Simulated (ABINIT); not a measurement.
**BaTe (Fm-3m): G0W0 in ABINIT against the exchange cutoff**

Wanted: the cheapest exchange cutoff that holds the gap of BaTe (Fm-3m).

Program: ABINIT 10.8.3. Level of theory: PBE and many-body steps on it, plane waves. Results are calculated unless marked as measured.

The database entry behind the starting cell differs from later determinations by our own check (about 0.2 % short), so it need not match the best structure at ambient conditions.

**1. The starting structure**

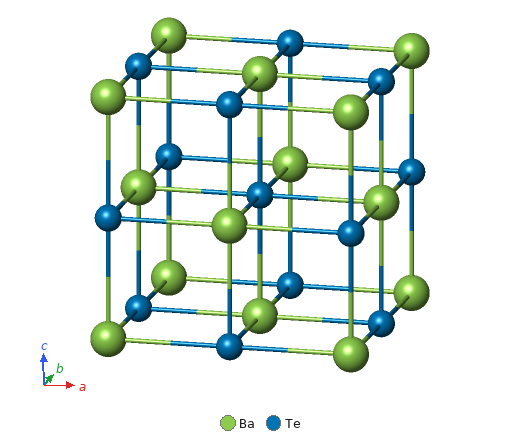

The starting structure, seen slightly off an axis (barium green, tellurium blue). This picture shows the conventional cell, with its axes. Some periodic images of atoms are drawn too.

The cell and positions come from the Crystallography Open Database and are kept as given unless a step says otherwise. Spin-orbit coupling is left out unless a step names it.

**2. Screening, 2×2×2 mesh, 48 bands, screening to 106.1 eV**

This step: ABINIT 10.8.3; RPA screening on PBE, plane waves, norm-conserving pseudopotentials.

The RPA dielectric matrix is built and inverted for each q.

Input file run.abi:

```
acell 3*1.0 Angstrom
rprim 
  -0.000000000000 3.493000000000 3.493000000000
  3.493000000000 -0.000000000000 3.493000000000
  3.493000000000 3.493000000000 -0.000000000000
ntypat 2
znucl 56 52
natom 2
typat 1 2
xred 
  0.000000000000 0.000000000000 0.000000000000
  0.500000000000 0.500000000000 0.500000000000
pp_dirpath "pseudos"
pseudos "Ba.upf, Te.upf"
ecut 34
ngkpt 2 2 2
nshiftk 1
shiftk 0 0 0
kptopt 1
chksymbreak 0
istwfk *1
occopt 1
irdwfk 1
optdriver 3
nband 48
ecuteps 3.9
inclvkb 2
awtr 1
symchi 1
indata_prefix "in"
outdata_prefix "out"
tmpdata_prefix "tmp"
```

The run is started by

```bash
$ OMP_NUM_THREADS=1 mpirun -n 4 abinit run.abi > log
```

The log of the run:

```text
.Version 10.8.3 of ABINIT. v10.8.2 released Aug 2026.

 Symmetries : space group Fm -3 m (#225); Bravais cF (face-center cubic)
[... echo of the input left out ...]
== DATASET  1 ==================================================================
-   mpi_nproc: 4, omp_nthreads: 1 (-1 if OMP is not activated)

--- !DatasetInfo
iteration_state: {dtset: 1, }
dimensions: {natom: 2, nkpt: 3, mband: 48, nsppol: 1, nspinor: 1, nspden: 1, mpw: 5577, }
cutoff_energies: {ecut:  34.0, pawecutdg:  -1.0, }
electrons: {nelect:   2.60000000E+01, charge:   0.00000000E+00, occopt:   1.00000000E+00, tsmear:   1.00000000E-02, }

 SCREENING: Calculation of the susceptibility and dielectric matrices

 Based on a program developped by R.W. Godby, V. Olevano, G. Onida, and L. Reining.
 Incorporated in ABINIT by V. Olevano, G.-M. Rignanese, and M. Torrent.
.Using double precision arithmetic ; gwpc =  8

[... cell and pseudopotentials left out ...]
--------------------------------------------------------------------------------

 ==== K-mesh for the wavefunctions ====
 Number of points in the irreducible wedge :     3
[... list of points left out ...]
 Together with 48 symmetry operations and time-reversal symmetry
 yields     8 points in the full Brillouin Zone.

 ==== Q-mesh for the screening function ====
 Number of points in the irreducible wedge :     3
[... list of points left out ...]
 Together with 48 symmetry operations and time-reversal symmetry
 yields     8 points in the full Brillouin Zone.

 setmesh: FFT mesh size selected  =    36x   36x   36
          total number of points  =        46656

 vcoul_init : cutoff-mode = AUXILIARY_FUNCTION
 q-points for optical limit:   1
     1)      0.000010    0.000020    0.000030

- screening: taking advantage of time-reversal symmetry
- Maximum band index for partially occupied states nbvw = 13
- Remaining bands to be divided among processors   nbcw = 35
- Number of bands treated by each node ~8

 Number of electrons calculated from density =   26.0000; Expected =   26.0000
 average of density, n =  0.045201
 r_s =    1.7415
 omega_plasma =   20.5084 [eV]

 calculating chi0 at frequencies [eV] :
  1    0.000000E+00    0.000000E+00
  2    0.000000E+00    2.050837E+01

--------------------------------------------------------------------------------
  q-point number  1        q = ( 0.000000, 0.000000, 0.000000) [r.l.u.]
--------------------------------------------------------------------------------
[... chi0 elements left out ...]
 For q-point:  0.000010 0.000020 0.000030
  dielectric constant =  11.8444
  dielectric constant without local fields =  14.2632

  Average fulfillment of the sum rule on Im[epsilon] for q-point    1 :     46.19  [%]
[... wings left out ...]
  q-point number  2        q = ( 0.500000, 0.000000, 0.000000) [r.l.u.]
--------------------------------------------------------------------------------
[... chi0 elements left out ...]
  Average fulfillment of the sum rule on Im[epsilon] for q-point    2 :     56.76  [%]

 [... 1 further q-points ...]
```

The job ended after 6.6 s (4 MPI ranks of Arm Neoverse N1, shared host; peak memory 0.6 GiB).

This step gave:

* ε∞ with local fields, on this mesh, along the program's q direction: 11.84
* the same without local fields: 14.26
* plasma frequency: 20.51 eV
* plane waves in the screening matrix: 181

Local fields lower ε∞ by 17 %. On a Γ-centred mesh this coarse the value itself is usually too large, while a short band sum pulls it down.

**3. 3.4 Ha**

This step: G0W0 on PBE, plane waves, norm-conserving pseudopotentials.

Changes to run.abi since step 2:

```diff
@@ -23,8 +23,17 @@
 irdwfk 1
-optdriver 3
+optdriver 4
 nband 48
+gwcalctyp 0
+ecutsigx 3.4
+symsigma 1
+nkptgw 2
+kptgw 
+  0.0000000000 0.0000000000 0.0000000000
+  0.5000000000 0.5000000000 0.0000000000
+bdgw 
+  11 17
+  12 15
 ecuteps 3.9
-inclvkb 2
-awtr 1
-symchi 1
+irdscr 1
+ppmodel 1
 indata_prefix "in"
```

The log of the run:

```text
.Version 10.8.3 of ABINIT. v10.8.2 released Aug 2026.

 Symmetries : space group Fm -3 m (#225); Bravais cF (face-center cubic)
[... echo of the input left out ...]
== DATASET  1 ==================================================================
-   mpi_nproc: 4, omp_nthreads: 1 (-1 if OMP is not activated)

--- !DatasetInfo
iteration_state: {dtset: 1, }
dimensions: {natom: 2, nkpt: 3, mband: 48, nsppol: 1, nspinor: 1, nspden: 1, mpw: 5577, }
cutoff_energies: {ecut:  34.0, pawecutdg:  -1.0, }
electrons: {nelect:   2.60000000E+01, charge:   0.00000000E+00, occopt:   1.00000000E+00, tsmear:   1.00000000E-02, }

 SIGMA: Calculation of the GW corrections

 Based on a program developped by R.W. Godby, V. Olevano, G. Onida, and L. Reining.
 Incorporated in ABINIT by V. Olevano, G.-M. Rignanese, and M. Torrent.
.Using double precision arithmetic ; gwpc =  8

[... cell and pseudopotentials left out ...]
--------------------------------------------------------------------------------

 ==== K-mesh for the wavefunctions ====
 Number of points in the irreducible wedge :     3
[... list of points left out ...]
 Together with 48 symmetry operations and time-reversal symmetry
 yields     8 points in the full Brillouin Zone.

 ==== Q-mesh for screening function ====
 Number of points in the irreducible wedge :     3
[... list of points left out ...]
 Together with 48 symmetry operations and time-reversal symmetry
 yields     8 points in the full Brillouin Zone.

 vcoul_init : cutoff-mode = AUXILIARY_FUNCTION
 q-points for optical limit:   1
     1)      0.000010    0.000020    0.000030
 setmesh: FFT mesh size selected  =    32x   32x   32
          total number of points  =        32768

 Number of electrons calculated from density =   26.0000; Expected =   26.0000
 average of density, n =  0.045201
 r_s =    1.7415
 omega_plasma =   20.5084 [eV]

 === KS Band Gaps ===
  >>>> For spin  1
   Minimum direct gap =   1.9141 [eV], located at k-point      :   0.5000  0.5000  0.0000
   Fundamental gap    =   1.5408 [eV], Top of valence bands at :   0.0000  0.0000  0.0000
                                       Bottom of conduction at :   0.5000  0.5000  0.0000
 SIGMA fundamental parameters:
 PLASMON POLE MODEL  1
 number of plane-waves for SigmaX                  169
 number of plane-waves for SigmaC and W            169
 number of plane-waves for wavefunctions          5577
 number of bands                                    48
 number of independent spin polarizations            1
 number of spinorial components                      1
 number of k-points in IBZ                           3
 number of q-points in IBZ                           3
 number of symmetry operations                      48
 number of k-points in BZ                            8
 number of q-points in BZ                            8
 number of frequencies for dSigma/dE                 9
 frequency step for dSigma/dE [eV]                0.25
 number of omega for Sigma on real axis              0
 max omega for Sigma on real axis  [eV]           0.00
 zcut for avoiding poles [eV]                     0.10

 EPSILON^-1 parameters (SCR file):
 dimension of the eps^-1 matrix on file            181
 dimension of the eps^-1 matrix used               169
 number of plane-waves for wavefunctions          5577
 number of bands                                    48
 number of q-points in IBZ                           3
 number of frequencies                               2
 number of real frequencies                          1
 number of imag frequencies                          1

 matrix elements of self-energy operator (all in [eV])

 Perturbative Calculation

--- !SelfEnergy_ee
iteration_state: {dtset: 1, }
kpoint     : [   0.000,    0.000,    0.000, ]
spin       : 1
KS_gap     :    2.952
QP_gap     :    4.034
Delta_QP_KS:    1.083
data: !SigmaeeData |
     Band     E0 <VxcDFT>   SigX SigC(E0)      Z dSigC/dE  Sig(E)    E-E0       E
       11   3.636 -11.650 -14.161   2.329   0.802  -0.246 -11.796  -0.147   3.489
       12   3.636 -11.650 -14.161   2.329   0.802  -0.246 -11.796  -0.147   3.489
       13   3.636 -11.650 -14.161   2.329   0.802  -0.246 -11.796  -0.147   3.489
       14   6.588  -8.112  -3.662  -3.316   0.825  -0.212  -7.176   0.936   7.524
       15   6.594  -8.447  -3.906  -3.358   0.820  -0.220  -7.477   0.969   7.563
       16   6.594  -8.447  -3.906  -3.358   0.820  -0.220  -7.477   0.969   7.563
       17   6.594  -8.447  -3.906  -3.358   0.820  -0.220  -7.477   0.969   7.563

--- !SelfEnergy_ee
iteration_state: {dtset: 1, }
kpoint     : [   0.500,    0.500,    0.000, ]
spin       : 1
KS_gap     :    1.914
QP_gap     :    2.769
Delta_QP_KS:    0.855
data: !SigmaeeData |
     Band     E0 <VxcDFT>   SigX SigC(E0)      Z dSigC/dE  Sig(E)    E-E0       E
       12   3.263 -11.355 -13.864   2.290   0.801  -0.249 -11.530  -0.176   3.087
       13   3.263 -11.355 -13.864   2.290   0.801  -0.249 -11.530  -0.176   3.087
       14   5.177  -7.544  -3.538  -3.176   0.819  -0.221  -6.864   0.679   5.856
       15   8.114 -10.441  -5.330  -3.273   0.818  -0.222  -8.937   1.504   9.617

== END DATASET(S) ==============================================================
================================================================================

 -outvars: echo values of variables after computation  --------
           etotal      0.0000000000E+00
            nband          48
             nkpt           3
          spgroup         225
 [... the other variables as echoed above ...]

 Calculation completed.
```

The job ended after 5.4 s (4 MPI ranks; peak memory 0.19 GiB; 21 s of CPU time).

Numbers from this step:

```
G0W0 gap on the points computed              : 2.367 eV
starting gap on the mesh                     : 1.541 eV
k of the valence top                         : 0, 0, 0
k of the conduction bottom                   : 0.5, 0.5, 0
Z at the valence top                         : 0.802
Z at the conduction bottom                   : 0.819
least direct G0W0 gap on the computed points : 2.769 eV
```

**4. 6.8 Ha**

Changes to run.abi since step 3:

```diff
@@ -26,3 +26,3 @@
 gwcalctyp 0
-ecutsigx 3.4
+ecutsigx 6.8
 symsigma 1
```

The log of the run:

```text
.Version 10.8.3 of ABINIT. v10.8.2 released Aug 2026.

 Symmetries : space group Fm -3 m (#225); Bravais cF (face-center cubic)
[... echo of the input left out ...]
== DATASET  1 ==================================================================
-   mpi_nproc: 4, omp_nthreads: 1 (-1 if OMP is not activated)

--- !DatasetInfo
iteration_state: {dtset: 1, }
dimensions: {natom: 2, nkpt: 3, mband: 48, nsppol: 1, nspinor: 1, nspden: 1, mpw: 5577, }
cutoff_energies: {ecut:  34.0, pawecutdg:  -1.0, }
electrons: {nelect:   2.60000000E+01, charge:   0.00000000E+00, occopt:   1.00000000E+00, tsmear:   1.00000000E-02, }

 SIGMA: Calculation of the GW corrections

 Based on a program developped by R.W. Godby, V. Olevano, G. Onida, and L. Reining.
 Incorporated in ABINIT by V. Olevano, G.-M. Rignanese, and M. Torrent.
.Using double precision arithmetic ; gwpc =  8

[... cell and pseudopotentials left out ...]
--------------------------------------------------------------------------------

 ==== K-mesh for the wavefunctions ====
 Number of points in the irreducible wedge :     3
[... list of points left out ...]
 Together with 48 symmetry operations and time-reversal symmetry
 yields     8 points in the full Brillouin Zone.

 ==== Q-mesh for screening function ====
 Number of points in the irreducible wedge :     3
[... list of points left out ...]
 Together with 48 symmetry operations and time-reversal symmetry
 yields     8 points in the full Brillouin Zone.

 vcoul_init : cutoff-mode = AUXILIARY_FUNCTION
 q-points for optical limit:   1
     1)      0.000010    0.000020    0.000030
 setmesh: FFT mesh size selected  =    36x   36x   36
          total number of points  =        46656

 Number of electrons calculated from density =   26.0000; Expected =   26.0000
[...]
number of omega for Sigma on real axis              0
 max omega for Sigma on real axis  [eV]           0.00
 zcut for avoiding poles [eV]                     0.10

 EPSILON^-1 parameters (SCR file):
 dimension of the eps^-1 matrix on file            181
 dimension of the eps^-1 matrix used               181
 number of plane-waves for wavefunctions          5577
 number of bands                                    48
 number of q-points in IBZ                           3
 number of frequencies                               2
 number of real frequencies                          1
 number of imag frequencies                          1

 matrix elements of self-energy operator (all in [eV])

 Perturbative Calculation

--- !SelfEnergy_ee
iteration_state: {dtset: 1, }
kpoint     : [   0.000,    0.000,    0.000, ]
spin       : 1
KS_gap     :    2.952
QP_gap     :    3.950
Delta_QP_KS:    0.998
data: !SigmaeeData |
     Band     E0 <VxcDFT>   SigX SigC(E0)      Z dSigC/dE  Sig(E)    E-E0       E
       11   3.636 -11.650 -14.470   2.328   0.802  -0.246 -12.045  -0.395   3.241
       12   3.636 -11.650 -14.470   2.328   0.802  -0.246 -12.045  -0.395   3.241
       13   3.636 -11.650 -14.470   2.328   0.802  -0.246 -12.045  -0.395   3.241
[...]
--- !SelfEnergy_ee
iteration_state: {dtset: 1, }
kpoint     : [   0.500,    0.500,    0.000, ]
spin       : 1
KS_gap     :    1.914
QP_gap     :    2.942
Delta_QP_KS:    1.028
data: !SigmaeeData |
     Band     E0 <VxcDFT>   SigX SigC(E0)      Z dSigC/dE  Sig(E)    E-E0       E
[...]
14   5.177  -7.544  -3.616  -3.175   0.819  -0.221  -6.927   0.617   5.794
       15   8.114 -10.441  -5.507  -3.274   0.818  -0.223  -9.083   1.358   9.472

== END DATASET(S) ==============================================================
================================================================================

 -outvars: echo values of variables after computation  --------
           etotal      0.0000000000E+00
            nband          48
             nkpt           3
          spgroup         225
 [... the other variables as echoed above ...]

 Calculation completed.
```

Wall time 5.9 s (4 MPI ranks); peak memory 0.19 GiB.

Numbers from this step:

| Item | Value |
| --- | --- |
| G0W0 gap on the points computed | 2.553 eV |
| starting gap on the mesh | 1.541 eV |
| k of the valence top | 0, 0, 0 |
| k of the conduction bottom | 0.5, 0.5, 0 |
| Z at the valence top | 0.802 |
| Z at the conduction bottom | 0.819 |
| least direct G0W0 gap on the computed points | 2.942 eV |

[end of part 1 of 2]

[Paths, hosts, dates, memory and timing lines, banners, echoed tables and standing remarks are left out of the program output.]

[Logs are printed without paths, hosts, clocks, repeated set-up lines and the standing remarks that a program may print on its own settings, such as how far it seeks lower states.]

[Runs of the session that timed out or met a known fault of the program may be left out.]

[Hosts, paths, dates, database ids (printed as entryN), source tags and the programs' standing remarks are cut or masked in the printed files.]

[G0W0 gaps are taken among the corrected bands and points alone; a level outside them can change the order at an edge.]

[Where the unnamed code stands beside ABINIT at settings called matched, ABINIT's density can come from a denser mesh and the files from another edition; pairs whose starting gaps differed by over 0.03 eV were left out, so agreement reads better than it is.]
